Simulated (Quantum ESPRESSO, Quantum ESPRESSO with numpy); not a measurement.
## CaS (Oldhamite): electron mobility, acoustic against temperature, fitted and tested on a withheld row

The database entry behind the starting cell differs from later determinations by our own check (0.1 to 0.3 % short, probably kX units), so it need not match the best structure at ambient conditions.

System: CaS (Oldhamite), 1 Ca and 1 S in the cell, space group Fm-3m. Cell as run: a = 4.021, b = 4.021, c = 4.021 Å, angles 60.0, 60.0, 60.0°, 2 atoms. From the study “CaS (Oldhamite): polar coupling, polarons and model mobilities”.

Method: DFT LDA, scalar-relativistic, plane waves, PseudoDojo norm-conserving pseudopotentials (Quantum ESPRESSO 7.5). Settings shared by all rows: cutoff 72 Ry, fixed occupations. The continuum model cannot tell whether a carrier traps itself on a few atoms, as holes do in many halides and oxides. Two models stand side by side: the polaron model dresses the carrier and counts polar modes alone, while the relaxation-time model keeps the bare mass and adds acoustic and impurity scattering, so their mobilities need not agree. Hellwarth's formula also reads low where kT is well under the phonon energy, by about 3kT/2ħω. These are closed-form models on parabolic, isotropic bands, good for trends.

Models at n = N_ionised = 1e16 cm^-3; no intervalley or optical deformation scattering.

Results; the value marked ? is withheld:

| temperature (K) | electron mobility, acoustic (cm²/Vs) |
| --- | --- |
| 100 | 6910 |
| 150 | 3760 |
| 200 | ? |
| 300 | 1330 |
| 400 | 864 |
| 500 | 618 |
| 700 | 373 |

Choose a law, fit it, and give the withheld electron mobility, acoustic (temperature = 200 K).

**Law.** Phonon-limited mobilities often follow a power of the temperature over a limited range, a straight line of ln μ against ln T. Only rows from 200 K up are used. In symbols, ln μ = c0 + c1 ln T, with electron mobility, acoustic in cm²/Vs.

**Fit.** Least squares on 4 rows: the means are 6.11525 for ln T and 6.57565 for ln μ; the sums about the means are Sxx = 0.384441 and Sxy = -0.576865. So c1 = Sxy/Sxx = -1.5005 and c0 = 6.57565 − c1 × 6.11525 = 15.752.

| temperature (K) | ln T | ln μ | computed | fit | computed − fit |
| --- | --- | --- | --- | --- | --- |
| 300 | 5.7038 | 7.1929 | 1330 | 1330.7 | -0.7 |
| 400 | 5.9915 | 6.7616 | 864 | 864.2 | -0.2 |
| 500 | 6.2146 | 6.4265 | 618 | 618.3 | -0.3 |
| 700 | 6.5511 | 5.9216 | 373 | 373.2 | -0.2 |

The exponent is c1 = -1.5, so μ goes as T^-1.5 over this range. This recovers the T^(−3/2) law that the deformation-potential formula has built in.

**Prediction.** At temperature = 200 K, ln T = 5.2983, the fit gives ln μ = 7.8019, so the law predicts 2445.2 cm²/Vs. The computed value is 2440 cm²/Vs, 5.2 below the prediction (0.2 % of it). The row lies beyond the fitted rows, so this is an extrapolation.

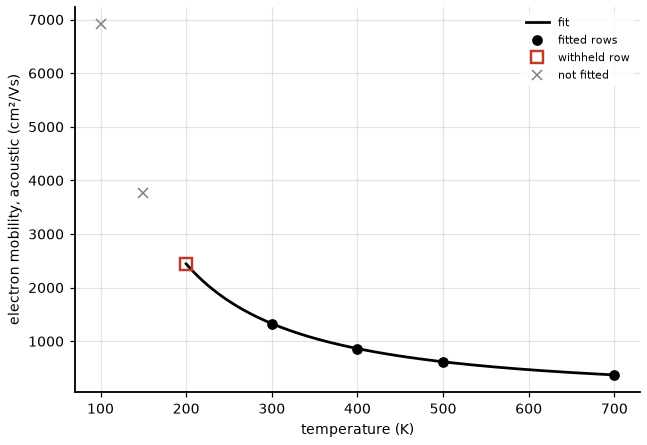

The rows, the fitted law and the withheld row.

Wall times in the study that this comes from, which may hold more runs than are used here (LDA, CaS, 2 atoms, cutoff 72 Ry), on shared hosts:

| program | run | k-mesh | dense mesh | hardware | runs | wall time |
| --- | --- | --- | --- | --- | --- | --- |
| Quantum ESPRESSO's pw.x | SCF | 6×6×6 | – | 4 MPI ranks of Intel Xeon 6975P-C (Granite Rapids) | 7 | 2.4 to 5 s each |
| Quantum ESPRESSO's pw.x | SCF | 8×8×8 | – | 4 MPI ranks of Intel Xeon 6975P-C (Granite Rapids) | 1 | 5.5 s |
| Quantum ESPRESSO's pw.x | states at fixed density | 20×20×20 | 20×20×20 | 4 MPI ranks of Intel Xeon 6975P-C (Granite Rapids) | 1 | 29 s |
| Quantum ESPRESSO's pw.x | bands at fixed density | – | – | 4 MPI ranks of Intel Xeon 6975P-C (Granite Rapids) | 7 | 1.3 to 12 s each |
| Quantum ESPRESSO's ph.x | phonons by linear response | 8×8×8 | – | 4 MPI ranks of Intel Xeon 6975P-C (Granite Rapids) | 1 | 67 s |
| Quantum ESPRESSO's dynmat.x | zone-centre modes, IR and Raman | 8×8×8 | – | 1 thread of Intel Xeon 6975P-C (Granite Rapids) | 2 | 0.57 s each |

Each time is that of one step. Some steps read the files of earlier runs, which need not all be listed here.

[Hosts, paths, dates, database ids (printed as entryN), source tags and the programs' standing remarks are cut or masked in the printed files.]
